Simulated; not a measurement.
# Lattice vibrations of BP along high-symmetry lines

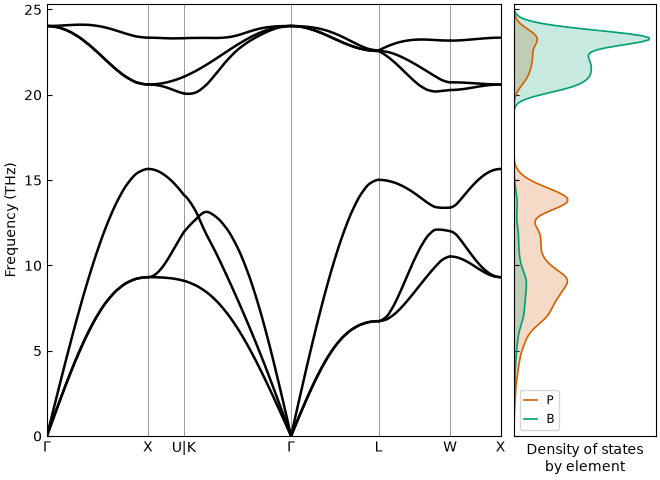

BP (space group F4̄3m, No. 216); a = 4.548 Å. The plot shows phonons computed with PBE from the forces in 3 × 3 × 3 supercells with displaced atoms (a plane-wave cutoff of 420 eV and 6 × 6 × 6 k-points for the unit cell), at the computed lattice constants. The density of states is smoothed a little.

The top of the dispersion is 24.11 THz, reached between Γ and X, about 30 % of the way from Γ. A gap from 15.65 to 20.08 THz parts the acoustic from the optical branches. P has most of the kinetic energy under the gap (about 85 %), B over it (about 85 %). Half of the modes lie below 15.65 THz, and the density of states is highest near 23.23 THz. The zero-point energy comes to 100 meV per atom. The LO–TO splitting isn't included, so the longitudinal optical branches near Γ lie too low.

Run time: 12 min on 8 threads of Arm Neoverse V1, shared host (finite-displacement phonons and self-consistent phonons, PBE, BP, 2 atoms in the unit cell, k-mesh 6×6×6, cutoff 420 eV, supercell 3×3×3).
